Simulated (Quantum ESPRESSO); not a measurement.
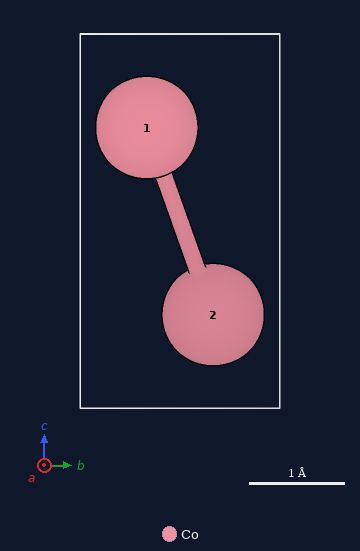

The structure as given in the input (ball-and-stick view of the cell of the calculation, along the a axis; atoms are numbered from 1 in the order of the input). Near neighbours in the crystal (not all of them lie inside the picture): Co has 12 Co at 2.42 Å.

Single-point calculation, with input and output: Co

- system: Co (P6₃/mmc, 2 atoms in the cell)
- method: Kohn-Sham DFT of a periodic cell, PBE, SSSP 1.3 efficiency PBE, spin-polarised (Quantum ESPRESSO 7.5)

The structure derives from a Materials Project entry. The volume is scaled by 0.94.

### What the program printed
```
This program is part of the open-source Quantum ESPRESSO suite
     for quantum simulation of materials; please cite
         "P. Giannozzi et al., J. Phys.:Condens. Matter 21 395502 (2009);
         "P. Giannozzi et al., J. Phys.:Condens. Matter 29 465901 (2017);
         "P. Giannozzi et al., J. Chem. Phys. 152 154105 (2020);
          URL
     in publications or presentations arising from this work. More details at

     Message from routine setup:
     using ibrav=0 with symmetry is DISCOURAGED, use correct ibrav instead

     K-points division:     npool     =       2
     Subspace diagonalization in iterative solution of the eigenvalue problem:
     a serial algorithm will be used

     G-vector sticks info
     --------------------
     sticks:   dense  smooth     PW     G-vecs:    dense   smooth      PW
     Sum         649     313    109                21061     7475    1327

     Using Slab Decomposition

     bravais-lattice index     =            0
     lattice parameter (alat)  =       4.5760  a.u.
     unit-cell volume          =     134.9900 (a.u.)^3
     number of atoms/cell      =            2
     number of atomic types    =            1
     number of electrons       =        34.00
     number of Kohn-Sham states=           28
     kinetic-energy cutoff     =      55.0000  Ry
     charge density cutoff     =     440.0000  Ry
     scf convergence threshold =      4.0E-10
     mixing beta               =       0.3000
     number of iterations used =            8  plain     mixing
     Exchange-correlation= SLA  PW   PBE  PBE
                           (   1   4   3   4   0   0   0)

     celldm(1)=   4.576041  celldm(2)=   0.000000  celldm(3)=   0.000000
     celldm(4)=   0.000000  celldm(5)=   0.000000  celldm(6)=   0.000000

     crystal axes: (cart. coord. in units of alat)
               a(1) = (   1.000000   0.000000   0.000000 )
               a(2) = (  -0.500000   0.866025   0.000000 )
               a(3) = (   0.000000   0.000000   1.626676 )

     reciprocal axes: (cart. coord. in units 2 pi/alat)
               b(1) = (  1.000000  0.577350 -0.000000 )
               b(2) = (  0.000000  1.154701  0.000000 )
               b(3) = (  0.000000 -0.000000  0.614750 )

     PseudoPot. # 1 for Co read from file:
     Co_pbe_v1.2.uspp.F.UPF
     Pseudo is Ultrasoft + core correction, Zval = 17.0
     Generated by new atomic code, or converted to UPF format
     Using radial grid of  863 points,  6 beta functions with:
                l(1) =   0
                l(2) =   0
                l(3) =   1
                l(4) =   1
                l(5) =   2
                l(6) =   2
     Q(r) pseudized with  8 coefficients,  rinner =    1.200   1.200   1.200
                                                       1.200   1.200

     atomic species   valence    mass     pseudopotential
     Co               17.00    58.93320     Co( 1.00)

     Starting magnetic structure
     atomic species   magnetization
     Co              0.118

     24 Sym. Ops., with inversion, found (12 have fractional translation)

   Cartesian axes

     site n.     atom                  positions (alat units)
         1        Co     tau(   1) = (   0.5000000   0.2886751   1.2200074  )
         2        Co     tau(   2) = (  -0.0000000   0.5773503   0.4066691  )

     number of k points=    76  Fermi-Dirac smearing, width (Ry)=  0.0037
                       cart. coord. in units 2pi/alat
        k(    1) = (   0.0000000   0.0000000   0.0000000), wk =   0.0009921
        k(    2) = (   0.0000000   0.0000000   0.0878215), wk =   0.0019841
        k(    3) = (   0.0000000   0.0000000   0.1756430), wk =   0.0019841
        k(    4) = (   0.0000000   0.0000000   0.2634645), wk =   0.0019841
        k(    5) = (   0.0000000   0.0962250   0.0000000), wk =   0.0059524
        k(    6) = (   0.0000000   0.0962250   0.0878215), wk =   0.0119048
        k(    7) = (   0.0000000   0.0962250   0.1756430), wk =   0.0119048
        k(    8) = (   0.0000000   0.0962250   0.2634645), wk =   0.0119048
        k(    9) = (   0.0000000   0.1924501   0.0000000), wk =   0.0059524
        k(   10) = (   0.0000000   0.1924501   0.0878215), wk =   0.0119048
        k(   11) = (   0.0000000   0.1924501   0.1756430), wk =   0.0119048
        k(   12) = (   0.0000000   0.1924501   0.2634645), wk =   0.0119048
        k(   13) = (   0.0000000   0.2886751   0.0000000), wk =   0.0059524
        k(   14) = (   0.0000000   0.2886751   0.0878215), wk =   0.0119048
        k(   15) = (   0.0000000   0.2886751   0.1756430), wk =   0.0119048
        k(   16) = (   0.0000000   0.2886751   0.2634645), wk =   0.0119048
        k(   17) = (   0.0000000   0.3849002   0.0000000), wk =   0.0059524
        k(   18) = (   0.0000000   0.3849002   0.0878215), wk =   0.0119048
        k(   19) = (   0.0000000   0.3849002   0.1756430), wk =   0.0119048
        k(   20) = (   0.0000000   0.3849002   0.2634645), wk =   0.0119048
        k(   21) = (   0.0000000   0.4811252   0.0000000), wk =   0.0059524
        k(   22) = (   0.0000000   0.4811252   0.0878215), wk =   0.0119048
        k(   23) = (   0.0000000   0.4811252   0.1756430), wk =   0.0119048
        k(   24) = (   0.0000000   0.4811252   0.2634645), wk =   0.0119048
        k(   25) = (   0.0000000  -0.5773503   0.0000000), wk =   0.0029762
        k(   26) = (   0.0000000  -0.5773503   0.0878215), wk =   0.0059524
        k(   27) = (   0.0000000  -0.5773503   0.1756430), wk =   0.0059524
        k(   28) = (   0.0000000  -0.5773503   0.2634645), wk =   0.0059524
        k(   29) = (   0.0833333   0.1443376   0.0000000), wk =   0.0059524
        k(   30) = (   0.0833333   0.1443376   0.0878215), wk =   0.0119048
        k(   31) = (   0.0833333   0.1443376   0.1756430), wk =   0.0119048
        k(   32) = (   0.0833333   0.1443376   0.2634645), wk =   0.0119048
        k(   33) = (   0.0833333   0.2405626   0.0000000), wk =   0.0119048
        k(   34) = (   0.0833333   0.2405626   0.0878215), wk =   0.0238095
        k(   35) = (   0.0833333   0.2405626   0.1756430), wk =   0.0238095
        k(   36) = (   0.0833333   0.2405626   0.2634645), wk =   0.0238095
        k(   37) = (   0.0833333   0.3367877   0.0000000), wk =   0.0119048
        k(   38) = (   0.0833333   0.3367877   0.0878215), wk =   0.0238095
        k(   39) = (   0.0833333   0.3367877   0.1756430), wk =   0.0238095
        k(   40) = (   0.0833333   0.3367877   0.2634645), wk =   0.0238095
        k(   41) = (   0.0833333   0.4330127   0.0000000), wk =   0.0119048
        k(   42) = (   0.0833333   0.4330127   0.0878215), wk =   0.0238095
        k(   43) = (   0.0833333   0.4330127   0.1756430), wk =   0.0238095
        k(   44) = (   0.0833333   0.4330127   0.2634645), wk =   0.0238095
        k(   45) = (   0.0833333   0.5292377   0.0000000), wk =   0.0119048
        k(   46) = (   0.0833333   0.5292377   0.0878215), wk =   0.0238095
        k(   47) = (   0.0833333   0.5292377   0.1756430), wk =   0.0238095
        k(   48) = (   0.0833333   0.5292377   0.2634645), wk =   0.0238095
        k(   49) = (   0.1666667   0.2886751   0.0000000), wk =   0.0059524
        k(   50) = (   0.1666667   0.2886751   0.0878215), wk =   0.0119048
        k(   51) = (   0.1666667   0.2886751   0.1756430), wk =   0.0119048
        k(   52) = (   0.1666667   0.2886751   0.2634645), wk =   0.0119048
        k(   53) = (   0.1666667   0.3849002   0.0000000), wk =   0.0119048
        k(   54) = (   0.1666667   0.3849002   0.0878215), wk =   0.0238095
        k(   55) = (   0.1666667   0.3849002   0.1756430), wk =   0.0238095
        k(   56) = (   0.1666667   0.3849002   0.2634645), wk =   0.0238095
        k(   57) = (   0.1666667   0.4811252   0.0000000), wk =   0.0119048
        k(   58) = (   0.1666667   0.4811252   0.0878215), wk =   0.0238095
        k(   59) = (   0.1666667   0.4811252   0.1756430), wk =   0.0238095
        k(   60) = (   0.1666667   0.4811252   0.2634645), wk =   0.0238095
        k(   61) = (   0.1666667   0.5773503   0.0000000), wk =   0.0059524
        k(   62) = (   0.1666667   0.5773503   0.0878215), wk =   0.0119048
        k(   63) = (   0.1666667   0.5773503   0.1756430), wk =   0.0119048
        k(   64) = (   0.1666667   0.5773503   0.2634645), wk =   0.0119048
        k(   65) = (   0.2500000   0.4330127   0.0000000), wk =   0.0059524
        k(   66) = (   0.2500000   0.4330127   0.0878215), wk =   0.0119048
        k(   67) = (   0.2500000   0.4330127   0.1756430), wk =   0.0119048
        k(   68) = (   0.2500000   0.4330127   0.2634645), wk =   0.0119048
        k(   69) = (   0.2500000   0.5292377   0.0000000), wk =   0.0119048
        k(   70) = (   0.2500000   0.5292377   0.0878215), wk =   0.0238095
        k(   71) = (   0.2500000   0.5292377   0.1756430), wk =   0.0238095
        k(   72) = (   0.2500000   0.5292377   0.2634645), wk =   0.0238095
        k(   73) = (   0.3333333   0.5773503   0.0000000), wk =   0.0019841
        k(   74) = (   0.3333333   0.5773503   0.0878215), wk =   0.0039683
        k(   75) = (   0.3333333   0.5773503   0.1756430), wk =   0.0039683
        k(   76) = (   0.3333333   0.5773503   0.2634645), wk =   0.0039683

     Dense  grid:    21061 G-vectors     FFT dimensions: (  32,  32,  50)

     Smooth grid:     7475 G-vectors     FFT dimensions: (  24,  24,  36)

     Check: negative core charge=   -0.000039
     Generating pointlists ...
     new r_m :   0.4114 (alat units)  1.8828 (a.u.) for type    1

     Initial potential from superposition of free atoms

     starting charge      32.0000, renormalised to      34.0000
     Starting wfcs are   26 randomized atomic wfcs +    2 random wfcs

     Self-consistent Calculation

     iteration #  1     ecut=    55.00 Ry     beta= 0.30
     Davidson diagonalization with overlap
     ethr =  1.00E-02,  avg # of iterations =  4.6

     total energy              =    -594.23464422 Ry
     estimated scf accuracy    <      13.22585322 Ry

     total magnetization       =     2.05 Bohr mag/cell
     absolute magnetization    =     2.09 Bohr mag/cell

     iteration #  2     ecut=    55.00 Ry     beta= 0.30
     Davidson diagonalization with overlap
     ethr =  1.00E-02,  avg # of iterations =  2.0

     total energy              =    -596.91535260 Ry
     estimated scf accuracy    <       0.30808266 Ry

     total magnetization       =     3.06 Bohr mag/cell
     absolute magnetization    =     3.22 Bohr mag/cell

     iteration #  3     ecut=    55.00 Ry     beta= 0.30
     Davidson diagonalization with overlap
     ethr =  9.06E-04,  avg # of iterations =  1.2

     total energy              =    -596.97102483 Ry
     estimated scf accuracy    <       0.00654893 Ry

     total magnetization       =     3.12 Bohr mag/cell
     absolute magnetization    =     3.30 Bohr mag/cell

     iteration #  4     ecut=    55.00 Ry     beta= 0.30
     Davidson diagonalization with overlap
     ethr =  1.93E-05,  avg # of iterations =  3.3

     total energy              =    -596.97206733 Ry
     estimated scf accuracy    <       0.00187481 Ry

     total magnetization       =     3.12 Bohr mag/cell
     absolute magnetization    =     3.34 Bohr mag/cell

     iteration #  5     ecut=    55.00 Ry     beta= 0.30
     Davidson diagonalization with overlap
     ethr =  5.51E-06,  avg # of iterations =  2.1

     total energy              =    -596.97257559 Ry
     estimated scf accuracy    <       0.00030857 Ry

     total magnetization       =     3.12 Bohr mag/cell
     absolute magnetization    =     3.40 Bohr mag/cell

     iteration #  6     ecut=    55.00 Ry     beta= 0.30
     Davidson diagonalization with overlap
     ethr =  9.08E-07,  avg # of iterations =  1.2

     total energy              =    -596.97266338 Ry
     estimated scf accuracy    <       0.00008262 Ry

     total magnetization       =     3.13 Bohr mag/cell
     absolute magnetization    =     3.42 Bohr mag/cell

     iteration #  7     ecut=    55.00 Ry     beta= 0.30
     Davidson diagonalization with overlap
     ethr =  2.43E-07,  avg # of iterations =  2.0

     total energy              =    -596.97270743 Ry
     estimated scf accuracy    <       0.00001935 Ry

     total magnetization       =     3.14 Bohr mag/cell
     absolute magnetization    =     3.45 Bohr mag/cell

     iteration #  8     ecut=    55.00 Ry     beta= 0.30
     Davidson diagonalization with overlap
     ethr =  5.69E-08,  avg # of iterations =  1.3

     total energy              =    -596.97271309 Ry
     estimated scf accuracy    <       0.00000177 Ry

     total magnetization       =     3.15 Bohr mag/cell
     absolute magnetization    =     3.47 Bohr mag/cell

     iteration #  9     ecut=    55.00 Ry     beta= 0.30
     Davidson diagonalization with overlap
     ethr =  5.20E-09,  avg # of iterations =  1.0

     total energy              =    -596.97271324 Ry
     estimated scf accuracy    <       0.00000096 Ry

     total magnetization       =     3.15 Bohr mag/cell
     absolute magnetization    =     3.47 Bohr mag/cell

     iteration # 10     ecut=    55.00 Ry     beta= 0.30
     Davidson diagonalization with overlap
     ethr =  2.81E-09,  avg # of iterations =  1.4

     total energy              =    -596.97271347 Ry
     estimated scf accuracy    <       0.00000006 Ry

     total magnetization       =     3.15 Bohr mag/cell
     absolute magnetization    =     3.47 Bohr mag/cell

     iteration # 11     ecut=    55.00 Ry     beta= 0.30
     Davidson diagonalization with overlap
     ethr =  1.82E-10,  avg # of iterations =  1.5

     Magnetic moment per site  (integrated on atomic sphere of radius R)
     atom   1 (R=0.411)  charge= 15.5398  magn=  1.6506
     atom   2 (R=0.411)  charge= 15.5398  magn=  1.6506

     End of self-consistent calculation

     Number of k-points >= 100: set verbosity='high' to print the bands.

     the Fermi energy is    20.3669 ev

!    total energy              =    -596.97271353 Ry
     estimated scf accuracy    <          3.4E-10 Ry
     smearing contrib. (-TS)   =      -0.00109003 Ry
     internal energy E=F+TS    =    -596.97162350 Ry

     The total energy is F=E-TS. E is the sum of the following terms:
     one-electron contribution =    -291.52666677 Ry
     hartree contribution      =     170.04675986 Ry
     xc contribution           =     -65.48463574 Ry
     ewald contribution        =    -410.00708085 Ry

     total magnetization       =     3.15 Bohr mag/cell
     absolute magnetization    =     3.47 Bohr mag/cell

     convergence has been achieved in  11 iterations

     Forces acting on atoms (cartesian axes, Ry/au):

     atom    1 type  1   force =    -0.00000000   -0.00000000    0.00000000
     atom    2 type  1   force =     0.00000000    0.00000000    0.00000000

     Total force =     0.000000     Total SCF correction =     0.000000

     Computing stress (Cartesian axis) and pressure

          total   stress  (Ry/bohr**3)                   (kbar)     P=      212.94
   0.00151923   0.00000000   0.00000000          223.49        0.00        0.00
   0.00000000   0.00151923   0.00000000            0.00      223.49        0.00
   0.00000000   0.00000000   0.00130420            0.00        0.00      191.85

=------------------------------------------------------------------------------=
   JOB DONE.
=------------------------------------------------------------------------------=
```

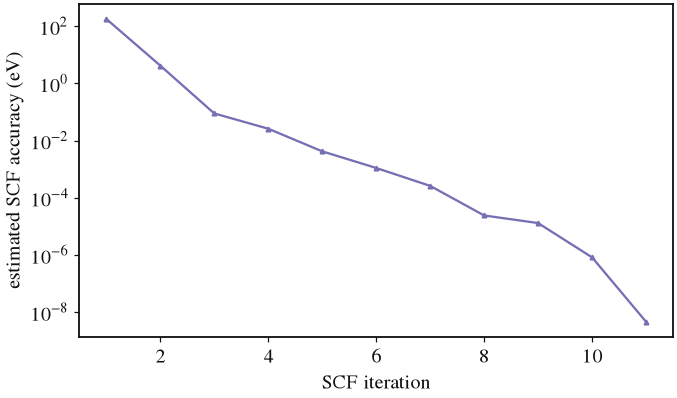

Convergence of the self-consistent field: estimated SCF accuracy against the iteration. The field takes 11 iterations in all.

This output came from the following input.

### Input file
```
&CONTROL
  calculation = 'scf'
  prefix = 'pwscf'
  outdir = './tmp'
  pseudo_dir = './pseudo'
  tprnfor = .true.
  tstress = .true.
  disk_io = 'nowf'
/
&SYSTEM
  ibrav = 0
  nat = 2
  ntyp = 1
  ecutwfc = 55
  ecutrho = 440
  nbnd = 28
  occupations = 'smearing'
  smearing = 'fd'
  degauss = 0.00367493
  nspin = 2
  starting_magnetization(1) = 0.1176
/
&ELECTRONS
  conv_thr = 4d-10
  electron_maxstep = 120
  mixing_beta = 0.3
/
ATOMIC_SPECIES
Co    58.9332 Co_pbe_v1.2.uspp.F.UPF
CELL_PARAMETERS angstrom
   2.4215367659    0.0000000000    0.0000000000
  -1.2107683830    2.0971123555    0.0000000000
   0.0000000000    0.0000000000    3.9390568819
ATOMIC_POSITIONS crystal
Co     0.6666666667    0.3333333333    0.7500000000
Co     0.3333333333    0.6666666667    0.2500000000
K_POINTS automatic
12 12 7 0 0 0
```

Command:
```bash
OMP_NUM_THREADS=1 mpirun -n 2 pw.x -nk 2 -in pw.in > pw.out
```

### Results in brief

```json
{"quantity": "outcome", "value": "converged"}
{"quantity": "space group (tolerance 0.01 Å)", "value": "P6₃/mmc (194)"}
{"quantity": "electrons treated", "value": "34"}
{"quantity": "free energy", "value": "−8122.2275 eV"}
{"quantity": "Fermi energy", "value": "20.367 eV"}
{"quantity": "gap on the k-point mesh", "value": "none (metallic)"}
{"quantity": "net moment of the cell", "value": "3.15 μB"}
{"quantity": "integrated absolute moment", "value": "3.47 μB"}
{"quantity": "pressure", "value": "21.29 GPa"}
{"quantity": "largest force (length of the vector)", "value": "under 0.001 eV/Å"}
{"quantity": "hardware", "value": "2 threads of Intel Xeon @ 2.50GHz (Skylake/Cascade Lake), 192 GiB of memory available, shared host"}
{"quantity": "wall time", "value": "51 s (CPU time 1.7 min)"}
{"quantity": "peak memory", "value": "0.24 GiB"}
```

The cell is under a pressure of 21 GPa at this level, so it is not at its equilibrium volume.
